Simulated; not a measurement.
# Bands by layer and vacuum level of monolayer InSe, part 3 of 3

How far below the vacuum do the levels of monolayer InSe lie, and where along the normal do they sit?

From the literature, measured:
- Spin–orbit splitting, v1 (±3/2) to v1 (±1/2) splitting at Gamma: 400 meV (micro-ARPES; exfoliated monolayer under graphene; 100 K; Graphene-covered monolayer; splitting between valence subbands, may include more than pure spin-orbit coupling; large uncertainty). “Indirect to direct gap crossover in two-dimensional InSe revealed by ARPES”, 2019, arxiv:1901.06943.

DFT, PBEsol, plane-wave PAW, default files, scalar-relativistic (the session's first sound run).

So far, gap on the k-mesh (eV): step 2 (relaxation) 1.62.

**3. Bands by layer (continued)**

Regions along c: top from 11.5 to 16.8 Å, middle from 8.9 to 11.5 Å. The top region's edge passes close to a layer, so the weights are only a guide.

States with weight above 0.08 nearest the zero at K of the zone, within the window kept, -5.7 to 5.0 eV (levels that the program groups as degenerate share a row):

| E (eV) | weight, total | weight, top | weight, middle |
| --- | --- | --- | --- |
| -5.53 | 1.00 | 0.34 | 0.33 |
| -4.74 | 1.00 | 0.45 | 0.10 |
| -3.23 | 1.00 | 0.42 | 0.16 |
| -2.88 | 1.00 | 0.46 | 0.09 |
| -1.81 | 1.00 | 0.38 | 0.24 |
| -1.31 | 1.00 | 0.44 | 0.12 |
| -1.13 | 1.00 | 0.23 | 0.53 |
| 2.51 | 1.00 | 0.21 | 0.58 |
| 3.25 | 1.00 | 0.34 | 0.33 |
| 4.05 | 1.00 | 0.20 | 0.59 |

States with weight above 0.08 nearest the zero at Γ of the zone, within the window kept, -5.7 to 5.0 eV (levels that the program groups as degenerate share a row):

| E (eV) | weight, total | weight, top | weight, middle |
| --- | --- | --- | --- |
| -5.47 | 1.00 | 0.19 | 0.62 |
| -3.06 | 1.00 | 0.39 | 0.21 |
| -0.50 | 2.00 | 0.95 | 0.10 |
| -0.42 | 2.00 | 0.96 | 0.07 |
| -0.07 | 1.00 | 0.38 | 0.24 |
| 1.62 | 1.00 | 0.44 | 0.13 |
| 2.77 | 1.00 | 0.43 | 0.13 |

States with weight above 0.08 nearest the zero at M of the zone, within the window kept, -5.7 to 5.0 eV (levels that the program groups as degenerate share a row):

| E (eV) | weight, total | weight, top | weight, middle |
| --- | --- | --- | --- |
| -4.93 | 1.00 | 0.45 | 0.10 |
| -2.60 | 1.00 | 0.31 | 0.37 |
| -1.59 | 1.00 | 0.45 | 0.10 |
| -1.58 | 1.00 | 0.43 | 0.14 |
| -1.40 | 1.00 | 0.47 | 0.06 |
| -0.98 | 1.00 | 0.28 | 0.44 |
| 2.26 | 1.00 | 0.30 | 0.41 |
| 2.37 | 1.00 | 0.39 | 0.21 |
| 4.18 | 1.00 | 0.36 | 0.28 |
| 4.50 | 1.00 | 0.36 | 0.27 |

The largest force component on a free atom is 0.063 eV/Å. The relaxation held a dispersion term that this run leaves out, so the two needn't agree; the term doesn't enter the levels.

**4. With spin–orbit coupling**

This step: DFT, PBEsol, plane-wave PAW, default files, with spin-orbit coupling.

Spin–orbit coupling splits and shifts levels of heavy atoms, so the bands are solved again with spinors.

The input, input.yaml:

```yaml
crystal:
  lattice:
    - [3.9999999999, 0.0, 0.0]
    - [-2.0, 3.4641016151, 0.0]
    - [0.0, 0.0, 20.357712]
  atoms:
    - { symbol: Se, position: [0.3333333333, 0.6666666667, 0.6301632062] }
    - { symbol: In, position: [0.6666666667, 0.3333333333, 0.5676681333] }
    - { symbol: In, position: [0.6666666667, 0.3333333333, 0.4323986736] }
    - { symbol: Se, position: [0.3333333333, 0.6666666667, 0.3699358209] }
kpoints:
  mp_grid: { grid: [6, 6, 1] }
  band_path:
    path:
      - [0.3333333333333, 0.3333333333333, 0.0]
      - [0.0, 0.0, 0.0]
      - [0.5, 0.0, 0.0]
      - [0.3333333333333, 0.3333333333333, 0.0]
    npoints: 20
scf:
  occupations: { method: fermi_dirac, width: 0.02 }
  n_extra_bands: 16
hamiltonian:
  xc: pbesol
  pseudopotentials: { kind: paw_fr }
output:
  forces: true
  write_potential: true
  volumetric_format: []
  fatbands: true
magnetization:
  noncollinear: true
  spin_orbit: true
```

Command:

```bash
dft run input.yaml --threads 4 --pin off --max-ram 10240MiB --backend cpu --events-out ev --progress --plain --runs-dir out
```

Numbers of over 12 decimals in the logs are rounded to 6 here.

Output:

```text
[...]
non-collinear run that drives no moment, with spin-orbit: no starting moment large enough to seed its density (crystal.atoms[].spin), no starting occupations that ask for one, no magnetisation constraint and no magnetic field, so the semilocal B_xc is pinned to zero
Crystal: 4 atoms, lattice volume = 282.085 Å³
Basis set: ecut = 420 eV, 5553 PW (Γ), exchange–correlation on 54×54×288 points (8 copies of the dense FFT grid, shifted against one another)
Bands: 74, of which v1, the nominal top of the filled ones, is band 58 counted from 1 (57 counted from 0)
Symmetry: 12 space group operations + 12 with time reversal
[...]
k-points: 7 of 36 (time reversal used)
Projection manifold: j_resolved (fully-relativistic pseudo-atomic orbitals)
[...]
SCF iter   1: F=—  HF=-21905.660476 eV  |F-HF|=—  |Δ(HF+E_count)|=         —  Δρ=1.89e-2  dr2=1.75e0  dr2_m=0.00e0 (ungated)  ethr=2.99e-3  |M|=0.00e0 ∫|m|=0.00e0 μB  |m|>n=0.0e0 m-floor=0.0e0 τ_xc=0.0e0  β_m=0.30  ⟨swp⟩=2.3  Hψ=3562  notcnv=0
[...]
spin=Noncollinear: Resta preconditioning applied to the charge; magnetization (m_x, m_y, m_z) channels mix plain (no charge-response kernel on spin).
SCF iter   2: F=—  HF=-21905.272116 eV  |F-HF|=—  |Δ(HF+E_count)|=   3.88e-1  Δρ=1.16e-2  dr2=4.41e-1  dr2_m=0.00e0 (ungated)  ethr=2.99e-3  |M|=0.00e0 ∫|m|=0.00e0 μB  |m|>n=0.0e0 m-floor=0.0e0 τ_xc=0.0e0  β_m=0.43  ⟨swp⟩=3.1  Hψ=713  notcnv=0
[...]
SCF iter   8: F=-21905.178959 eV  HF=-21905.178959 eV  |F-HF|=1.71e-8  |Δ(HF+E_count)|=   1.05e-6  Δρ=3.85e-6  dr2=4.25e-8  dr2_m=0.00e0 (ungated)  ethr=1.72e-10  |M|=0.00e0 ∫|m|=0.00e0 μB  |m|>n=0.0e0 m-floor=0.0e0 τ_xc=0.0e0  ⟨swp⟩=18.6  Hψ=4569  notcnv=0
SCF 1 converged in 8 iterations: F = -21905.178959 eV  dr2 = 4.25e-8
[...]
SCF converged after 8 iterations
Magnetization: |M| = 0.0000 μB,  M = (+0.0000, +0.0000, +0.0000) μB
Absolute magnetization: 0.0000 μB (∫|m|)
  site 0: m = (+0.0000, +0.0000, +0.0000) μB, |m| = 0.0000 μB  (R = 1.09 Å)
  site 1: m = (+0.0000, +0.0000, +0.0000) μB, |m| = 0.0000 μB  (R = 1.09 Å)
  site 2: m = (+0.0000, +0.0000, +0.0000) μB, |m| = 0.0000 μB  (R = 1.09 Å)
  site 3: m = (+0.0000, +0.0000, +0.0000) μB, |m| = 0.0000 μB  (R = 1.09 Å)
Free energy (F): -21905.178959 eV
[...]
Internal energy: -21905.178959 eV  (E = F + TS)
E sigma→0 (E₀):  -21905.178959 eV
Fermi energy:    -0.010946 eV
[...]
--- Forces (eV/Å), atoms counted from 1 ---
  atom   1  Se    -0.00000000    -0.00000000     0.05848927
  atom   2  In     0.00000000     0.00000000     0.03960451
  atom   3  In     0.00000000     0.00000000    -0.03960451
  atom   4  Se    -0.00000000    -0.00000000    -0.05848927
  max |Σ_I F_I| component: 2.08e-17 eV/Å
--- Band table (eV; the first three rows and the last of 7) ---
  k-point 0: bands = [... 54 lower, -1.1248, -1.1248, -0.8644, -0.8644, 0.7713, 0.7713, 1.9080, 1.9080, ... 12 higher]
  k-point 1: bands = [... 54 lower, -1.5648, -1.5648, -0.8297, -0.8297, 1.7506, 1.7506, 2.5724, 2.5724, ... 12 higher]
  k-point 2: bands = [... 54 lower, -2.0530, -2.0530, -1.2010, -1.2010, 1.5808, 1.5808, 1.8443, 1.8443, ... 12 higher]
  k-point 6: bands = [... 54 lower, -2.1952, -2.1392, -2.0301, -1.9373, 1.6484, 1.6688, 2.3240, 2.4617, ... 12 higher]
```

It took 2.1 min on 4 threads of Arm Neoverse V1, shared host; peak memory 2.1 GiB; 8.2 min of CPU time.

This step gave:

| Item | Value |
| --- | --- |
| free energy | -21905.1790 eV |
| Fermi energy | -0.01095 eV |
| gap on the k-mesh | 1.601 eV |
| gap on the path | 1.591 eV |
| least direct gap on the path | 1.636 eV |
| valence top on path | 0.0099 eV |
| ionisation potential, upper face | 5.955 eV |
| upper vacuum level less the lowest empty level (Kohn–Sham affinity) | 4.354 eV |
| ionisation potential, lower face | 5.955 eV |

The electronic bands at the labelled points (eV, zero at the valence-band maximum; v1 is the highest filled band, c1 the lowest empty one):

| point | v4 | v3 | v2 | v1 | c1 | c2 | c3 | c4 |
| --- | --- | --- | --- | --- | --- | --- | --- | --- |
| K | -1.37 | -1.31 | -1.20 | -1.11 | 2.48 | 2.50 | 3.15 | 3.29 |
| Γ | -0.29 | -0.29 | -0.04 | -0.04 | 1.60 | 1.60 | 2.74 | 2.74 |
| M | -1.44 | -1.44 | -0.98 | -0.98 | 2.23 | 2.23 | 2.36 | 2.36 |
| K | -1.37 | -1.31 | -1.20 | -1.11 | 2.48 | 2.50 | 3.15 | 3.29 |

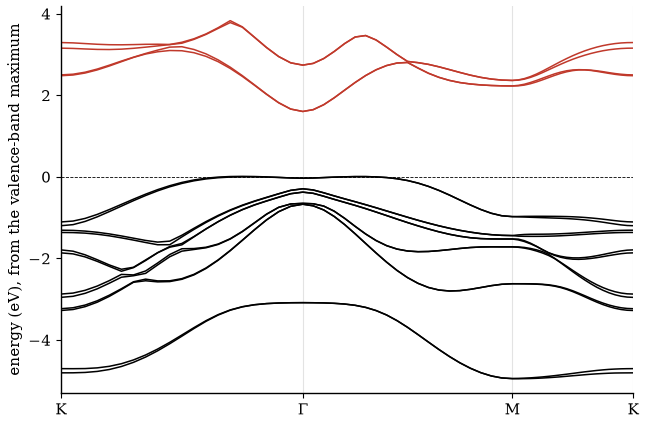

Electronic bands along the path; lines of filled and empty bands in two colours.

The two runs compared:

| quantity | this run | base run | difference |
| --- | --- | --- | --- |
| ionisation potential, upper face (eV) | 5.9553 | 5.9807 | -0.0254 |
| upper vacuum level less the lowest empty level (Kohn–Sham affinity) (eV) | 4.3543 | 4.3624 | -0.00810 |
| gap on the k-mesh (eV) | 1.6010 | 1.6184 | -0.0174 |

The path shows an indirect gap of 1.59 eV (valence top between K and Γ, conduction bottom at Γ). The least direct gap is 1.64 eV.

**5. What came out**

| Quantity | Value |
| --- | --- |
| ionisation potential | 5.98 eV |
| electron affinity (Kohn–Sham) | 4.36 eV |

The valence top of monolayer InSe lies 5.98 eV below the vacuum and the lowest empty level 4.36 eV without spin–orbit coupling (5.96 and 4.35 eV with it). The gap on the path is indirect, from a point between K and Γ to Γ; with spin–orbit coupling it is indirect, from a point between K and Γ to Γ, 1.59 eV. At 21.2 eV the valence spectrum has its highest listed peaks within 9.95 eV at 0.1 eV (Se 4p), 0.8 eV (Se 4p), 1.5 eV (Se 4p), 2.1 eV (Se 4p) and 2.7 eV (Se 4p). At 1486.7 eV the valence spectrum has its highest listed peaks within 13 eV at 0.8 eV (Se 4p), 1.5 eV (Se 4p), 2.1 eV (Se 4p) and 11.5 eV (Se 4s), and the deeper In 4d line at 13.7 eV is higher still (without the spin–orbit splitting that a measurement shows). The shell named is the one with most of the intensity, cross sections included, not always the one with most states there. In the main run, from 1486.7 eV towards hard X-rays the Se 4s share grows by 28 points, as its cross section falls more slowly with photon energy than those of the shells it gains on. With spin-orbit coupling on, the ionisation potential moves from 5.98 to 5.96 eV. No difference from the measured values is worked out, since they weren't matched one to one with these outputs. The in-plane lattice is the parent's, not this functional's own, and band edges are sensitive to such strain. Semilocal functionals put filled localised shells such as In 4d too near the top of the filled states. The affinity uses the Kohn–Sham gap, which is too small, so the true affinity is lower and the true ionisation potential usually higher.

[Logs are printed without paths, hosts, clocks, repeated set-up lines and the standing remarks that a program may print on its own settings, such as how far it seeks lower states.]

[Hosts, paths, dates, database ids (printed as entryN), source tags and the programs' standing remarks are cut or masked in the printed files.]

[Maps of the electrostatic potential energy from the program leave out the sawtooth potential of an applied field or a dipole correction, so their vacuum need not be flat; work functions include it.]
